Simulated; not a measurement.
# Cost against accuracy in the optics of Li2SiPbS4, part 2 of 2

Settings are changed, step by step, from a base run on Li2SiPbS4.

DFT, r2SCAN, plane-wave PAW, default files, scalar-relativistic, independent-particle optical response without local fields.

So far, electronic dielectric constant ε∞, mean over x, y and z (by symmetry where fewer were run): step 2 (spectrum) 6.71.

## 6. Scissors of 1.6 eV

File input.yaml:

```yaml
crystal:
  lattice:
    - [-3.2309, 3.2309, 3.86665]
    - [3.2309, -3.2309, 3.86665]
    - [3.2309, 3.2309, -3.86665]
  atoms:
    - { symbol: Pb, position: [0.5, 0.5, 0.0] }
    - { symbol: S, position: [0.03401, 0.65219, 0.0] }
    - { symbol: S, position: [0.96599, 0.96599, 0.61818] }
    - { symbol: S, position: [0.65219, 0.03401, 0.0] }
    - { symbol: S, position: [0.34781, 0.34781, 0.38182] }
    - { symbol: Si, position: [0.0, 0.0, 0.0] }
    - { symbol: Li, position: [0.25, 0.75, 0.5] }
    - { symbol: Li, position: [0.75, 0.25, 0.5] }
kpoints:
  mp_grid: { grid: [5, 5, 5] }
scf:
  occupations: { method: fixed }
hamiltonian:
  xc: r2scan
  pseudopotentials: { kind: paw }
output:
  optics:
    e_range: [0, 14]
    de: 0.05
    sigma: 0.1
    scissors: 1.6
    nscf_kmesh: { grid: [6, 6, 6] }
    bands: { spectra_wanted_up_to: 14 }
```

Started as:

```console
dft run input.yaml --threads 4 --pin off --max-ram 8192MiB --backend cpu --events-out ev --progress --plain --runs-dir out
```

Numbers of over 12 decimals in the logs are rounded to 6 here.

The log of the run:

```text
[...]
Crystal: 8 atoms, lattice volume = 161.451 Å³
Basis set: ecut = 500 eV, 4083 PW (Γ), exchange–correlation on 180×180×180 points (64 copies of the dense FFT grid, shifted against one another)
Bands: 32, of which v1, the nominal top of the filled ones, is band 24 counted from 1 (23 counted from 0)
[...]
k-points: 18 of 125 (time reversal used)
[...]
SCF 1 converged in 9 iterations: F = -16602.194172 eV  dr2 = 5.94e-12
[...]
SCF converged after 9 iterations
Free energy (F): -16602.194172 eV
[...]
Fermi energy:    4.809001 eV
[...]
(head of the table of spectra)
# eps_inf(xx yy zz) = 5.408377 5.408377 5.474845
# eps_inf_bands = all
# eps_inf_summed_bands(xx yy zz) = 5.346289 5.346289 5.411276
# eps_inf_completed(xx yy zz) = 5.408377 5.408377 5.474845
# k_sum = mesh_cells
# eps2_relative_error = 0.0006
# eps_inf_relative_error = 0.0039
# f_sum_n_eff(xx yy zz) = 34.432349 34.432349 34.239316 of n_electrons = 48.000000
# f_sum_n_eff_momentum_only(xx yy zz) = 35.408530 35.408530 35.270869
# n_bands = 64
# n_bands_set_by = photon_energy
# valid_up_to_ev = 20.599944
# evaluated_top_ev = 68.200000
# all_electron_strengths = true
# band_completion = completed
# lanczos_steps = 8
# wanted_up_to_ev = 14.000000
# change_inside_cells = 0.0001 (estimated)
```

Wall time 96 s (4 threads of Intel Xeon at 2.70GHz, shared host); peak memory 1.9 GiB.

Read-outs, printed or worked out from the files:

| Item | Value |
| --- | --- |
| electronic dielectric constant ε∞, mean over x, y and z (by symmetry where fewer were run) | 5.431 |
| absorption onset, first axis (α over 10⁴ cm⁻¹, or the direct gap if that lies higher) | 4.421 eV |
| main peak of Im epsilon, first axis | 5.410 eV |
| least direct gap on the mesh | 4.421 eV |
| bands summed | 64 |
| spectra valid up to | 20.60 eV |
| electrons in the f-sum | 34.43 |

The Im ε, E ∥ x or y has structure finer than the step of the table below, so its rows give means over 0.5 eV, whole bins alone (the curve runs from 0 to 14 eV). Peaks (eV: height): base run 3.80: 9.85, 4.55: 8.45, 7.25: 7.95; scissors of 1.6 eV 5.40: 9.85, 6.15: 8.45, 8.85: 7.95.

The runs together, line E ∥ x or y. Im ε, E ∥ x or y against photon energy; means over each step:

```
photon energy (eV)  base run  scissors of 1.6 eV
               2.0         0                   0
               2.5     0.135                   0
               3.0      3.85                   0
               3.5      7.38                   0
               4.0      8.09              0.0145
               4.5      7.58                2.92
               5.0      5.92                6.64
               5.5      5.59                8.57
               6.0      4.98                7.42
               6.5      5.95                6.35
               7.0      7.31                5.54
               7.5      7.43                5.16
               8.0      6.68                5.43
               8.5      4.78                7.16
               9.0      4.34                7.63
               9.5      4.44                6.88
              10.0      4.37                5.14
              10.5      3.66                4.29
              11.0      2.95                4.38
              11.5      2.33                4.51
              12.0      1.88                3.80
              12.5      1.54                2.99
              13.0      1.12                2.54
              13.5      1.00                1.93
```

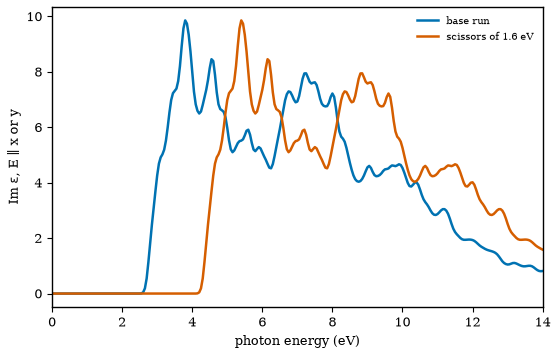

Im ε, E ∥ x or y against photon energy.

ε∞ goes from 6.71 to 5.43, the least direct gap goes from 2.82 to 4.42 eV, the onset goes from 2.82 to 4.42 eV and the main peak goes from 3.81 to 5.41 eV, at about the same cost.

## 7. Scissors of 2 eV

Changes to input.yaml since step 6:

```diff
@@ -26,3 +26,3 @@
     sigma: 0.1
-    scissors: 1.6
+    scissors: 2.0
     nscf_kmesh: { grid: [6, 6, 6] }
```

The log of the run:

```text
[...]
Crystal: 8 atoms, lattice volume = 161.451 Å³
Basis set: ecut = 500 eV, 4083 PW (Γ), exchange–correlation on 180×180×180 points (64 copies of the dense FFT grid, shifted against one another)
Bands: 32, of which v1, the nominal top of the filled ones, is band 24 counted from 1 (23 counted from 0)
[...]
k-points: 18 of 125 (time reversal used)
[...]
SCF 1 converged in 9 iterations: F = -16602.194172 eV  dr2 = 5.94e-12
[...]
SCF converged after 9 iterations
Free energy (F): -16602.194172 eV
[...]
Fermi energy:    4.809001 eV
[...]
(head of the table of spectra)
# eps_inf(xx yy zz) = 5.182080 5.182080 5.244611
# eps_inf_bands = all
# eps_inf_summed_bands(xx yy zz) = 5.120468 5.120468 5.181526
# eps_inf_completed(xx yy zz) = 5.182080 5.182080 5.244611
# k_sum = mesh_cells
# eps2_relative_error = 0.0006
# eps_inf_relative_error = 0.0041
# f_sum_n_eff(xx yy zz) = 34.432349 34.432349 34.239316 of n_electrons = 48.000000
# f_sum_n_eff_momentum_only(xx yy zz) = 35.408530 35.408530 35.270869
# n_bands = 64
# n_bands_set_by = photon_energy
# valid_up_to_ev = 20.999944
# evaluated_top_ev = 68.600000
# all_electron_strengths = true
# band_completion = completed
# lanczos_steps = 7
# wanted_up_to_ev = 14.000000
# change_inside_cells = 0.0001 (estimated)
```

Wall time 90 s (4 threads); peak memory 1.9 GiB; 5.6 min of CPU time.

This step gave:

| Quantity | Value |
| --- | --- |
| electronic dielectric constant ε∞, mean over x, y and z (by symmetry where fewer were run) | 5.203 |
| absorption onset, first axis (α over 10⁴ cm⁻¹, or the direct gap if that lies higher) | 4.821 eV |
| main peak of Im epsilon, first axis | 5.810 eV |
| least direct gap on the mesh | 4.821 eV |
| spectra valid up to | 21.00 eV |

The Im ε, E ∥ x or y has structure finer than the step of the table below, so its rows give means over 1 eV, whole bins alone (the curve runs from 0 to 14 eV). Peaks (eV: height): base run 3.8: 9.85, 4.5: 8.45, 7.2: 7.95; scissors of 2 eV 5.8: 9.85, 6.5: 8.45, 9.2: 7.95.

The runs together, line E ∥ x or y. Table of Im ε, E ∥ x or y by photon energy; means over each step:

```
photon energy (eV)  base run  scissors of 2 eV
                 2    2.0e-5                 0
                 3      3.65                 0
                 4      7.89            2.0e-5
                 5      6.31              3.65
                 6      5.20              7.89
                 7      7.26              6.31
                 8      6.46              5.20
                 9      4.31              7.26
                10      4.31              6.46
                11      2.97              4.31
                12      1.85              4.31
                13      1.18              2.97
```

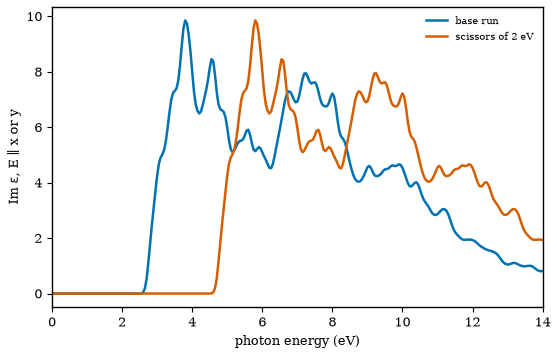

Im ε, E ∥ x or y against photon energy.

ε∞ goes from 6.71 to 5.20, the least direct gap goes from 2.82 to 4.82 eV, the onset goes from 2.82 to 4.82 eV and the main peak goes from 3.81 to 5.81 eV, at about the same cost.

## 8. The ladder

Times are for 4 threads of Intel Xeon at 2.70GHz, shared host. Results by setting:

```
no.                 run  absorption onset, first axis (α over 10⁴ cm⁻¹, or the direct gap if that lies higher) (eV)  electronic dielectric constant ε∞, mean over x, y and z (by symmetry where fewer were run)  main peak of Im epsilon, first axis (eV)     time  memory (GiB)
  1            spectrum                                                                                       2.821                                                                                       6.715                                     3.810  1.7 min           2.0
  2  scissors of 0.4 eV                                                                                       3.221                                                                                       6.319                                     4.210     89 s           2.0
  3  scissors of 0.8 eV                                                                                       3.621                                                                                       5.981                                     4.610     97 s           1.9
  4  scissors of 1.2 eV                                                                                       4.021                                                                                       5.688                                     5.010     89 s           2.0
  5  scissors of 1.6 eV                                                                                       4.421                                                                                       5.431                                     5.410     96 s           1.9
  6    scissors of 2 eV                                                                                       4.821                                                                                       5.203                                     5.810     90 s           1.9
```

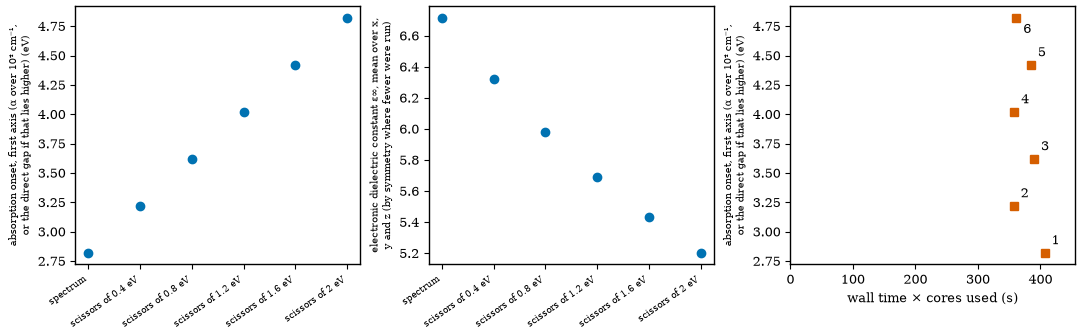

The series as plots; the last panel sets the first result against cost, with the runs numbered as in the table.

## 9. Summary of results

```json
{
 "electronic dielectric constant ε∞, mean over x, y and z (by symmetry where fewer were run) (independent particles)": "6.71",
 "absorption onset, first axis (α over 10⁴ cm⁻¹, or the direct gap if that lies higher)": "2.82 eV",
 "main peak of Im epsilon, first axis": "3.81 eV",
 "photocurrent from vertical transitions in a film 500 nm thick on a perfect mirror (two passes), AM1.5G, no front reflection, all carriers collected": "2.95 mA/cm²"
}
```

ε∞ moves most in “scissors of 2 eV” (-23 %), “scissors of 1.6 eV” (-19 %) and “scissors of 1.2 eV” (-15 %). Lines 0.1 eV wide carry a tail of absorption under the direct gap, past the threshold already at 2.66 eV. Across the runs of step 8 the absorption onset, first axis (α over 10⁴ cm⁻¹, or the direct gap if that lies higher) runs from 2.82 eV (spectrum) to 4.82 eV (scissors of 2 eV). Excitons and phonon-assisted transitions are missing, and so are local fields; r2SCAN gaps are as a rule too small, which pulls the onset down and ε∞ up, while the missing spin-orbit coupling works the other way with such heavy atoms. In the base run ε includes the program's bounded estimate of what the bands above those summed add. Spin-orbit coupling is left out although heavy atoms are present.

[Logs are printed without paths, hosts, clocks, repeated set-up lines and the standing remarks that a program may print on its own settings, such as how far it seeks lower states.]

[Hosts, paths, dates, database ids (printed as entryN), source tags and the programs' standing remarks are cut or masked in the printed files.]
